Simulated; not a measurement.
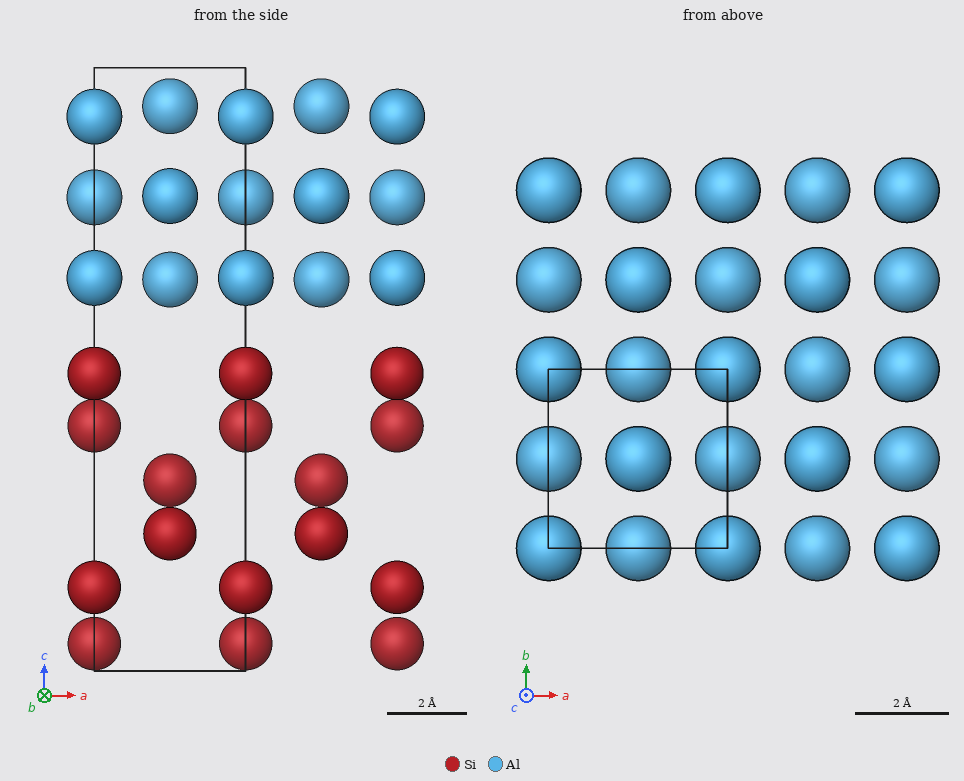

A spheres-only picture of a periodic stack of two materials, seen from the side and from above; the box is the simulation cell in a reduced setting, and 2×2 cells are drawn in the plane (a layer on the cell's face shows at both ends).

Question: Which crystals and which planes make up the interface?

Answer: Si (1 0 0) (Fd-3m, 6 atoms) and Al (1 0 0) (Fm-3m, 6 atoms).

Question: Give the in-plane cell and the period of the stack.

Answer: The in-plane vectors are 3.87 and 3.87 Å long, those of Si, to which Al is strained; the stack repeats after 15.4 Å.

The atoms and the stacking vector were relaxed with DFT PBE, scalar-relativistic, plane waves, PAW, the in-plane cell held. The two parents, named as they started, are listed structures, not always the stable forms, and thin layers can change their stacking on relaxation.

Run time: the PBE cell relaxation behind this (12 atoms in its input) took 28 s on 4 threads of AMD EPYC 9R45 (Zen 5), with a peak memory of 0.78 GiB. The host was shared, so the time is rough. The program was a development build.
